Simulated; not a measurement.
## Field-gradient calculation, with input and output: SiC

SiC (P6₃mc, 4 atoms in the cell), computed with DFT, PBE, plane waves, PAW, no spin polarisation.

The structure derives from a Materials Project entry. Figures and captions count atoms from 1; the log counts them from 0 in places.

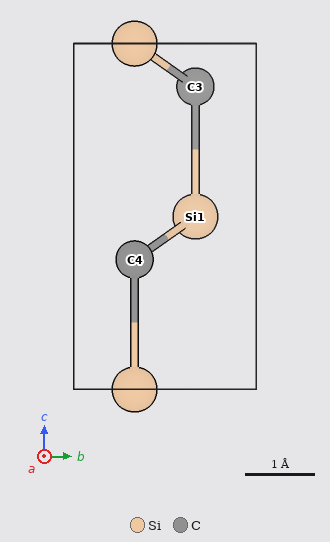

Fig. 1: The structure (ball-and-stick view of the cell of the calculation, along the a axis; atoms are numbered from 1 in the order of the input).

The input:
```yaml
crystal:
  lattice:
    - [3.0735139282, 0.0, 0.0]
    - [-1.5367569641, 2.6617411407, 0.0]
    - [0.0, 0.0, 5.04524771]
  atoms:
    - { symbol: Si, position: [0.3333333333, 0.6666666667, 0.4996024] }
    - { symbol: Si, position: [0.6666666667, 0.3333333333, 0.9996024] }
    - { symbol: C, position: [0.3333333333, 0.6666666667, 0.8753976] }
    - { symbol: C, position: [0.6666666667, 0.3333333333, 0.3753976] }
  symmetry: { detect: false }
kpoints:
  mp_grid: { grid: [10, 10, 6] }
scf:
  occupations: { method: fermi_dirac, width: 0.02 }
  n_extra_bands: 4
hamiltonian:
  xc: pbe
  pseudopotentials: { kind: paw, frozen_core: stored }
output:
  forces: true
  stress: true
  populations: true
  efg: {}
```

Run on 1 thread of AMD EPYC (Zen 5), 64 GiB of memory available, shared host.

Run as:
```bash
dft run input.yaml --threads 1 --pin off --max-ram 3072MiB --backend cpu --events-out ev --progress --plain --runs-dir out
```

What the program printed:
```
scf.n_extra_bands = 4 over 8 filled bands (N_el = 16.0): the run solves 12 bands
Engine: dft, x86_64-unknown-linux-gnu
Pseudopotentials: kind: paw
Pseudopotential: Si, paw, valence charge 4, recommended cutoff 420 eV (normal), Si.paw
Pseudopotential: C, paw, valence charge 4, recommended cutoff 420 eV (normal), C.paw
Functional definition: PBE
  parameter kappa = 0.804
  parameter beta = 0.06672455060314922
  exchange = pbe_x(kappa = kappa, mu = beta*pi^2/3)
  correlation = pbe_c(beta = beta)
Crystal: 4 atoms, lattice volume = 41.275 Å³
Basis set: ecut = 420 eV, 785 PW (Γ), exchange–correlation on 48×48×72 points (8 copies of the dense FFT grid, shifted against one another)
Bands: 12, of which v1, the nominal top of the filled ones, is band 8 counted from 1 (7 counted from 0)
Symmetry: 1 space group operations
k-points: 304 of 600 (time reversal used)
Non-local potential: Si, projectors of the file, l = 0: 2, l = 1: 2, l = 2: 2
Non-local potential: C, projectors of the file, l = 0: 2, l = 1: 2, l = 2: 1
PAW form: soft (Blöchl's): semilocal exchange-correlation on the pseudo side does not see the compensation charge
PAW one-centre angular grid: Si, 110 points (default); XC on 64 Gauss nodes
PAW one-centre angular grid: C, 110 points (default); XC on 64 Gauss nodes
Initial density: superposition of atomic densities (neutral atoms: chi_scale 0, normalization atom), corrected by the library's trained network
Initial wavefunctions: pseudopotential atomic-orbital guess
Functional: x = pbe(κ = 0.804, μ = 0.2195149727645171), c = pbe(β = 0.06672455060314922)
SCF iter   1: F=—  HF=-1774.300132 eV  |F-HF|=—  |Δ(HF+E_count)|=         —  Δρ=2.55e-3  dr2=2.83e-3  ethr=1.77e-3  ⟨swp⟩=5.9  Hψ=25388  notcnv=0
preconditioner: auto → none  [insulator: Δε(μ)=2.403 eV  Ē_g=11.926 eV  σ=0.020 eV  W_gap=1.00  n_scr=2 (ndim 8)  ℏωp=23.1 eV  f_vac=0.000  D(μ)=0.00/eV (n_scr^D=0)  ε∞_Penn≈4.8]
SCF iter   2: F=—  HF=-1774.300028 eV  |F-HF|=—  |Δ(HF+E_count)|=   1.04e-4  Δρ=9.15e-4  dr2=2.06e-4  ethr=1.77e-5  ⟨swp⟩=2.4  Hψ=9675  notcnv=0
SCF iter   3: F=—  HF=-1774.300055 eV  |F-HF|=—  |Δ(HF+E_count)|=   2.64e-5  Δρ=3.96e-4  dr2=2.57e-5  ethr=1.29e-6  ⟨swp⟩=2.0  Hψ=5498  notcnv=0
SCF iter   4: F=—  HF=-1774.300116 eV  |F-HF|=—  |Δ(HF+E_count)|=   6.14e-5  Δρ=6.93e-5  dr2=8.85e-7  ethr=1.61e-7  ⟨swp⟩=2.5  Hψ=6040  notcnv=0
iter 5 did not close the SCF: its close was put off for the readings that it lacked (scf_convergence_deferred on its scf_iter line)
SCF iter   5: F=-1774.300118 eV  HF=-1774.300117 eV  |F-HF|=1.20e-8  |Δ(HF+E_count)|=   1.54e-6  Δρ=5.54e-6  dr2=5.45e-9  ethr=5.53e-9  ⟨swp⟩=2.1  Hψ=5981  notcnv=0
SCF iter   6: F=-1774.300118 eV  HF=-1774.300118 eV  |F-HF|=7.35e-10  |Δ(HF+E_count)|=   1.39e-8  Δρ=1.17e-6  dr2=1.23e-9  ethr=3.41e-11  ⟨swp⟩=2.0  Hψ=12607  notcnv=0
SCF 1 converged in 6 iterations: F = -1774.300118 eV  dr2 = 1.23e-9
  greatest PAW one-centre occupation: 0.646 electrons in one spin orbital (limit 2), on the C atom at site 2 (counted from 0), in its partial waves of l = 0
```

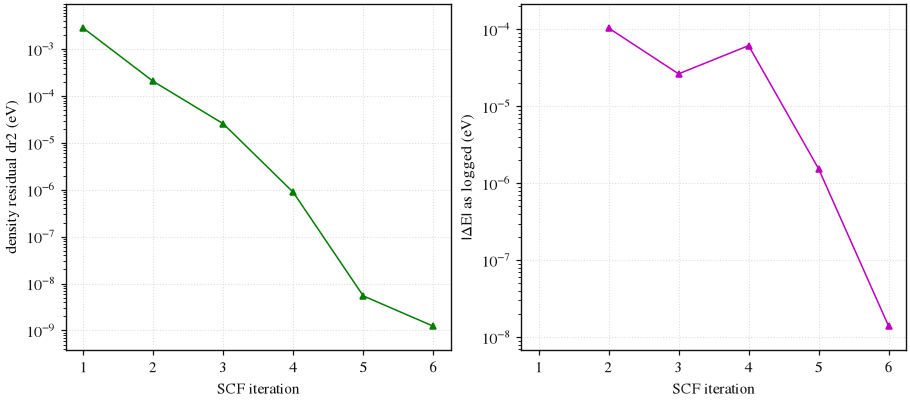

Fig. 2: Convergence of the self-consistent field: density residual dr2 and size of the energy change against the SCF iteration. The residual falls at every step.

```
SCF converged after 6 iterations
Free energy (F): -1774.300118 eV
Harris-Foulkes:  -1774.300118 eV  (|F-HF|=7.35e-10)
Internal energy: -1774.300118 eV  (E = F + TS)
E sigma→0 (E₀):  -1774.300118 eV
Fermi energy:    10.864283 eV
--- Per-component energies (eV) ---
  E_band       = 57.892463
  E_kinetic    = 271.878378
  E_local      = -210.274902  (includes V_loc(G=0)·N_el)
  E_nonlocal   = 103.722894
  E_hartree    = 64.987237
  E_xc         = -211.178889
  E_vxc        = -218.966630  (∫ρ·V_xc dr)
  E_paw        = -1224.189208  (= ΣΔE_a)
  E_vpaw       = -18.441692  (= ΣTr[D̂ρ^β])
  E_aug_tail   = 0.000027  (compensation charges beyond the density's cutoff)
  E_ewald      = -569.245654
  E_smearing   = -0.000000  (= −TS)
  E_closure    = -0.000000  (closes the sum)
  Σ components = -1774.300118   (vs F -1774.300118, Δ=0.00e0)
--- Forces (eV/Å), atoms counted from 1 ---
  atom   1  Si     0.00000003    -0.00000024     0.00171002
  atom   2  Si    -0.00000001     0.00000025     0.00166952
  atom   3  C      0.00000004    -0.00000044    -0.00173910
  atom   4  C     -0.00000007     0.00000045    -0.00164386
  max |Σ_I F_I| component: 3.41e-6 eV/Å
--- Stress (GPa, compression-positive) ---
        3.980383       0.000000       0.000000
        0.000000       3.980385       0.000000
        0.000000       0.000000       3.773459
  P = ⅓ Tr σ = 3.9114 GPa (39.114 kbar)
--- PAW observables at the nuclei: V_zz in 10²¹ V/m², potentials from the cell's mean, atoms counted from 1 ---
  atom   1  Si V_zz =    +0.295153   η = 0.0000   by run symmetry: not_imposed
            electrostatic potential = -1362.193290 V   contact ρ = none
  atom   2  Si V_zz =    +0.295105   η = 0.0000   by run symmetry: not_imposed
            electrostatic potential = -1362.193172 V   contact ρ = none
  atom   3  C  V_zz =    +0.207366   η = 0.0000   by run symmetry: not_imposed
            electrostatic potential = -418.730909 V   contact ρ = none
  atom   4  C  V_zz =    +0.207351   η = 0.0000   by run symmetry: not_imposed
            electrostatic potential = -418.730816 V   contact ρ = none
--- Band table (eV; the first three rows and the last of 304) ---
  k-point 0: bands = ["-5.9266", "-2.3533", "0.9491", "8.3444", "8.3444", "9.5480", "9.6606", "9.6606", "14.4803", "15.8731", "16.3436", "16.3436"]
  k-point 1: bands = ["-5.7907", "-2.8981", "1.7143", "8.4203", "8.4203", "8.8108", "9.5577", "9.5577", "14.6062", "16.3888", "16.3888", "16.4167"]
  k-point 2: bands = ["-5.3869", "-3.8582", "3.3213", "7.1500", "8.6349", "8.6349", "9.2891", "9.2891", "14.9779", "16.3233", "16.5909", "16.5909"]
  k-point 303: bands = ["-1.7286", "-1.7286", "1.3877", "1.3877", "7.2137", "7.2137", "7.3267", "7.3267", "12.9499", "12.9499", "14.9277", "14.9277"]
--- Löwdin populations: 4 sites ---
  site symbol       q [e]
     0     Si      2.9236
     1     Si      2.9236
     2      C      4.9973
     3      C      4.9973
  spilling = 0.009888 (of n_electrons = 16.000000)
```

Results in brief:

- outcome: converged
- space group (tolerance 0.01 Å): P6₃mc (186)
- electrons treated: 16
- free energy: −1774.3001 eV
- Fermi energy: 10.864 eV
- gap on the k-point mesh: 2.43 eV
- pressure: 3.91 GPa
- field gradient V_zz (10²¹ V/m²): Si 0.30, Si 0.30, C 0.21, C 0.21
- largest force (length of the vector), held atoms and coordinates included: 0.002 eV/Å
- wall time: 5 s
- peak memory: 0.52 GiB

Remarks:

Settings chosen away from the usual ones: scf.n_extra_bands = 4, crystal.symmetry = {"detect": false}.
